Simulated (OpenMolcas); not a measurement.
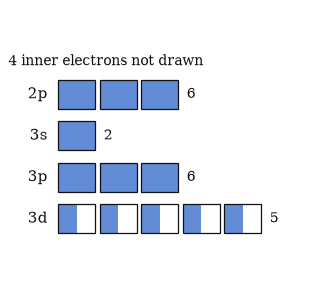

The outer shells of the leading configuration of the lowest level: a box for each of the 2l + 1 orbitals, shaded by the share of the shell that is filled, with the electron count at the right.

# Run report: Fe³⁺, multiconfigurational calculation (part 1 of 2)

System: Fe³⁺, among 4 point charges of −2 e at 2.28 Å, tetrahedron (Td), whose field is part of the energies.
Method: state-averaged CASSCF, active space 5 electrons in the shell 3d, basis ANO-RCC-VTZP, DKH2 scalar Hamiltonian, spin-orbit coupling by RASSI with atomic mean-field integrals (OpenMolcas).

### Input file
```
&GATEWAY
Coord
1

Fe 0.0 0.0 0.0
Basis=ANO-RCC-VTZP
Group=NoSym
NoMove
AngMom=0.0 0.0 0.0
AMFI
XField
4 Angstrom 0
1.316359 1.316359 1.316359 -2.000000
1.316359 -1.316359 -1.316359 -2.000000
-1.316359 1.316359 -1.316359 -2.000000
-1.316359 -1.316359 1.316359 -2.000000
&SEWARD
&RASSCF
FileOrb=start.orb
Symmetry=1
Spin=6
nActEl=5 0 0
Inactive=9
Ras2=5
CIRoot=1 1 1
SDav=1
CIMx=300
Iter=120 100
PrWF=0.3
OrbListing=Nothing
MaxOrb=0
>>> COPY $Project.JobIph JOB001
&RASSCF
FileOrb=start.orb
Symmetry=1
Spin=4
nActEl=5 0 0
Inactive=9
Ras2=5
CIRoot=24 24 1
SDav=24
CIMx=300
Iter=120 100
PrWF=0.3
OrbListing=Nothing
MaxOrb=0
>>> COPY $Project.JobIph JOB002
&RASSCF
FileOrb=start.orb
Symmetry=1
Spin=2
nActEl=5 0 0
Inactive=9
Ras2=5
CIRoot=75 75 1
SDav=75
CIMx=300
Iter=120 100
PrWF=0.3
OrbListing=Nothing
MaxOrb=0
>>> COPY $Project.JobIph JOB003
&RASSI
NrOfJobIphs=3 1 24 75
1
1 2 3 4 5 6 7 8 9 10 11 12 13 14 15 16 17 18 19 20 21 22 23 24
1 2 3 4 5 6 7 8 9 10 11 12 13 14 15 16 17 18 19 20 21 22 23 24 25 26 27
28 29 30 31 32 33 34 35 36 37 38 39 40 41 42 43 44 45 46 47 48 49 50 51
52 53 54 55 56 57 58 59 60 61 62 63 64 65 66 67 68 69 70 71 72 73 74 75
IphNames
JOB001
JOB002
JOB003
EJob
SpinOrbit
DIPRint=1.0
SOCoupling=1000.0
Subsets=2
Property=9
'ANGMOM' 1 'ANGMOM' 2 'ANGMOM' 3 'MLTPL  1' 1 'MLTPL  1' 2 'MLTPL  1' 3
'AMFI' 1 'AMFI' 2 'AMFI' 3
SOProperty=3
'ANGMOM' 1 'ANGMOM' 2 'ANGMOM' 3
```

The file start.orb holds starting orbitals from an earlier step. A driver script formed the levels outside the program, from RASSI's spin-orbit matrix and the active-space energies, averaged over the components of each term or state.

Launched with:
```bash
OMP_NUM_THREADS=1 MOLCAS_MEM=1689 MOLCAS_PROJECT=a pymolcas a.inp > a.log  # once for each step of the input, in one work folder
```

### Output (extracts)
```
--- SEWARD ---
Basis set label: FE.ANO-RCC...6S5P3D2F1G.

      Electronic valence basis set:
      ------------------
      Associated Effective Charge  26.000000 au
      Associated Actual Charge     26.000000 au
      Nuclear Model: Point charge

      Shell  nPrim  nBasis  Cartesian Spherical Contaminant
         s      21       6        X
         p      15       5        X
         d      10       3                 X
         f       6       2                 X
         g       4       1                 X
                  Relativistic Douglas-Kroll-Hess integrals:
                    - DKH order of Hamiltonian: 2
                    - DKH order of Properties : 0
                  Atomic mean-field integrals
--- RASSCF ---
Wave function specifications:
      -----------------------------

      Number of closed shell electrons          18
      Number of electrons in active shells       5
      Max number of holes in RAS1 space          0
      Max nr of electrons in RAS3 space          0
      Number of inactive orbitals                9
      Number of active orbitals                  5
      Number of secondary orbitals              45
      Spin quantum number                      2.5
      State symmetry                             1
Orbital specifications:
      -----------------------

      Symmetry species                           1
                                                 a
      Frozen orbitals                            0
      Inactive orbitals                          9
      Active orbitals                            5
      RAS1 orbitals                              0
      RAS2 orbitals                              5
      RAS3 orbitals                              0
      Secondary orbitals                        45
      Deleted orbitals                           0
      Number of basis functions                 59
      Number of CSFs                             1
      Number of root(s) required                 1
      Iter CI   SX   CI       RASSCF       Energy    max ROT     max BLB   max BLB  Level Ln srch  Step   QN
          iter iter root      energy       change     param      element    value   shift minimum  type update
 Nr of preliminary CI iterations:   1
      Total energies have been shifted. Add                -1000.00 au
        1   1   11    1  -274.76029974    0.00E+00  -1.85E-01*   7  21 1 -3.81E-01*  0.00   0.00    SX    NO
        2   1   12    1  -275.01539831   -2.55E-01*  3.79E-02    8  22 1  2.78E-01*  0.36   0.00    SX    NO
        3   1   12    1  -275.05004365   -3.46E-02* -2.24E-02    9  23 1 -9.16E-02*  0.19   0.00    SX    NO
        4   1   11    1  -275.05534380   -5.30E-03* -1.09E-02    9  23 1  5.02E-02*  0.27   0.00    SX    NO
        5   1   11    1  -275.05670942   -1.37E-03* -3.51E-03    9  23 1 -2.32E-02*  0.23   0.68    QN   YES
        6   1    8    1  -275.05710688   -3.97E-04* -3.58E-05    3  21 1  1.64E-04*  0.24   1.01    QN   YES
        7   1    6    1  -275.05710694   -6.49E-08*  1.77E-05    8  13 1  4.01E-05   0.24   1.16    QN   YES
        8   1    4    1  -275.05710695   -3.95E-09   4.75E-06    7  11 1  9.45E-06   0.24   1.18    QN   YES
      Convergence after  8 iterations
        9   1    4    1  -275.05710695   -1.99E-10   4.75E-06    7  24 1 -1.17E-06   0.24   1.18    QN   YES
      Natural orbitals and occupation numbers for root  1
      sym 1:   1.000000   1.000000   1.000000   1.000000   1.000000
::    RASSCF root number  1 Total energy:  -1275.05710695
--- RASSCF ---
Wave function specifications:
      -----------------------------

      Number of closed shell electrons          18
      Number of electrons in active shells       5
      Max number of holes in RAS1 space          0
      Max nr of electrons in RAS3 space          0
      Number of inactive orbitals                9
      Number of active orbitals                  5
      Number of secondary orbitals              45
      Spin quantum number                      1.5
      State symmetry                             1
Orbital specifications:
      -----------------------

      Symmetry species                           1
                                                 a
      Frozen orbitals                            0
      Inactive orbitals                          9
      Active orbitals                            5
      RAS1 orbitals                              0
      RAS2 orbitals                              5
      RAS3 orbitals                              0
      Secondary orbitals                        45
      Deleted orbitals                           0
      Number of basis functions                 59
      Number of CSFs                            24
      Number of root(s) required                24
      Iter CI   SX   CI       RASSCF       Energy    max ROT     max BLB   max BLB  Level Ln srch  Step   QN
          iter iter root      energy       change     param      element    value   shift minimum  type update
 Nr of preliminary CI iterations:   1
      Total energies have been shifted. Add                -1000.00 au
        1   1   11    0  -274.84102544    0.00E+00   1.28E-02   14  31 1 -2.20E-02*  0.24   0.00    SX    NO
        2   1   10    0  -274.84219569   -1.17E-03*  2.70E-03    7  21 1 -2.03E-02*  0.21   0.00    SX    NO
        3   1    9    0  -274.84233566   -1.40E-04* -1.83E-03    7  21 1  6.12E-03*  0.23   0.00    SX    NO
        4   1    9    0  -274.84236661   -3.09E-05* -8.26E-04    7  21 1 -3.93E-03*  0.22   0.00    SX    NO
        5   1    8    0  -274.84237421   -7.61E-06*  2.91E-04    7  21 1  1.81E-03*  0.22   0.66    QN   YES
        6   1    5    0  -274.84237682   -2.61E-06*  3.79E-06    7  21 1 -1.94E-05   0.22   1.00    QN   YES
        7   1    4    0  -274.84237682   -5.89E-10   7.65E-07    7  21 1 -5.20E-06   0.22   1.26    QN   YES
      Convergence after  7 iterations
        8   1    4    0  -274.84237682   -2.96E-11   7.65E-07    7  11 1 -9.29E-08   0.22   1.26    QN   YES
      Natural orbitals and occupation numbers for root  1
      sym 1:   0.995685   0.944995   1.146388   0.858777   1.054155
      Natural orbitals and occupation numbers for root  2
      sym 1:   0.999081   0.874069   1.127873   0.926217   1.072760
      Natural orbitals and occupation numbers for root  3
      sym 1:   0.835926   0.995887   1.033710   0.967914   1.166564
::    RASSCF root number  1 Total energy:  -1274.88789648
::    RASSCF root number  2 Total energy:  -1274.88789648
::    RASSCF root number  3 Total energy:  -1274.88789648
::    RASSCF root number  4 Total energy:  -1274.88766453
::    RASSCF root number  5 Total energy:  -1274.88755078
::    RASSCF root number  6 Total energy:  -1274.88755078
::    RASSCF root number  7 Total energy:  -1274.88749631
::    RASSCF root number  8 Total energy:  -1274.88749631
::    RASSCF root number  9 Total energy:  -1274.88749631
::    RASSCF root number 10 Total energy:  -1274.86110379
::    RASSCF root number 11 Total energy:  -1274.86110379
::    RASSCF root number 12 Total energy:  -1274.86110379
::    RASSCF root number 13 Total energy:  -1274.84651951
::    RASSCF root number 14 Total energy:  -1274.84651951
::    RASSCF root number 15 Total energy:  -1274.84642957
::    RASSCF root number 16 Total energy:  -1274.84642957
::    RASSCF root number 17 Total energy:  -1274.84642957
::    RASSCF root number 18 Total energy:  -1274.77369429
::    RASSCF root number 19 Total energy:  -1274.77322430
::    RASSCF root number 20 Total energy:  -1274.77322430
::    RASSCF root number 21 Total energy:  -1274.77322430
::    RASSCF root number 22 Total energy:  -1274.77303100
::    RASSCF root number 23 Total energy:  -1274.77303100
::    RASSCF root number 24 Total energy:  -1274.77303100
--- RASSCF ---
Wave function specifications:
      -----------------------------

      Number of closed shell electrons          18
      Number of electrons in active shells       5
      Max number of holes in RAS1 space          0
      Max nr of electrons in RAS3 space          0
      Number of inactive orbitals                9
      Number of active orbitals                  5
      Number of secondary orbitals              45
      Spin quantum number                      0.5
      State symmetry                             1
Orbital specifications:
      -----------------------

      Symmetry species                           1
                                                 a
      Frozen orbitals                            0
      Inactive orbitals                          9
      Active orbitals                            5
      RAS1 orbitals                              0
      RAS2 orbitals                              5
      RAS3 orbitals                              0
      Secondary orbitals                        45
      Deleted orbitals                           0
      Number of basis functions                 59
      Number of CSFs                            75
      Number of root(s) required                75
      Iter CI   SX   CI       RASSCF       Energy    max ROT     max BLB   max BLB  Level Ln srch  Step   QN
          iter iter root      energy       change     param      element    value   shift minimum  type update
 Nr of preliminary CI iterations:   1
      Total energies have been shifted. Add                -1000.00 au
        1   1   11    0  -274.71434797    0.00E+00  -7.46E-03   13  30 1 -1.32E-02*  0.22   0.00    SX    NO
        2   1   10    0  -274.71476450   -4.17E-04* -1.60E-03    7  21 1 -1.22E-02*  0.21   0.00    SX    NO
        3   1    9    0  -274.71481605   -5.15E-05*  1.12E-03    7  21 1  3.91E-03*  0.21   0.00    SX    NO
        4   1    9    0  -274.71482812   -1.21E-05* -5.23E-04    7  21 1 -2.51E-03*  0.21   0.00    SX    NO
        5   1    8    0  -274.71483127   -3.14E-06* -1.86E-04    7  21 1  1.20E-03*  0.21   0.66    QN   YES
        6   1    5    0  -274.71483242   -1.15E-06*  2.00E-06    7  21 1 -1.11E-05   0.21   1.00    QN   YES
        7   1    3    0  -274.71483242   -1.69E-10   3.96E-07    7  21 1 -2.77E-06   0.21   1.26    QN   YES
      Convergence after  7 iterations
        8   1    3    0  -274.71483242   -6.14E-12   3.96E-07   13  22 1 -1.45E-07   0.21   1.26    QN   YES
      Natural orbitals and occupation numbers for root  1
      sym 1:   1.095307   0.986407   0.901134   1.114650   0.902502
      Natural orbitals and occupation numbers for root  2
      sym 1:   0.904220   0.903131   1.115125   1.093427   0.984097
      Natural orbitals and occupation numbers for root  3
      sym 1:   1.115065   0.902803   1.093598   0.984251   0.904283
::    RASSCF root number  1 Total energy:  -1274.81608500
::    RASSCF root number  2 Total energy:  -1274.81608500
::    RASSCF root number  3 Total energy:  -1274.81608500
::    RASSCF root number  4 Total energy:  -1274.81597182
::    RASSCF root number  5 Total energy:  -1274.81597182
::    RASSCF root number  6 Total energy:  -1274.81597182
::    RASSCF root number  7 Total energy:  -1274.81589918
::    RASSCF root number  8 Total energy:  -1274.81583256
::    RASSCF root number  9 Total energy:  -1274.81575254
::    RASSCF root number 10 Total energy:  -1274.81575254
::    RASSCF root number 11 Total energy:  -1274.81575254
::    RASSCF root number 12 Total energy:  -1274.81568733
::    RASSCF root number 13 Total energy:  -1274.81568733
::    RASSCF root number 14 Total energy:  -1274.78434118
::    RASSCF root number 15 Total energy:  -1274.78434118
::    RASSCF root number 16 Total energy:  -1274.78434118
::    RASSCF root number 17 Total energy:  -1274.78302288
::    RASSCF root number 18 Total energy:  -1274.78302288
::    RASSCF root number 19 Total energy:  -1274.77820550
::    RASSCF root number 20 Total energy:  -1274.77820550
::    RASSCF root number 21 Total energy:  -1274.77820550
::    RASSCF root number 22 Total energy:  -1274.77791674
::    RASSCF root number 23 Total energy:  -1274.77705241
::    RASSCF root number 24 Total energy:  -1274.77705241
::    RASSCF root number 25 Total energy:  -1274.77705241
::    RASSCF root number 26 Total energy:  -1274.76073622
::    RASSCF root number 27 Total energy:  -1274.76073622
::    RASSCF root number 28 Total energy:  -1274.76073622
::    RASSCF root number 29 Total energy:  -1274.76055842
::    RASSCF root number 30 Total energy:  -1274.76055842
```

(Continued in part 2.) Outcome of the run: converged.

Run time: the OpenMolcas run behind this took 23 s (wall time) on one thread of Arm Neoverse V2. The host was shared with other jobs.
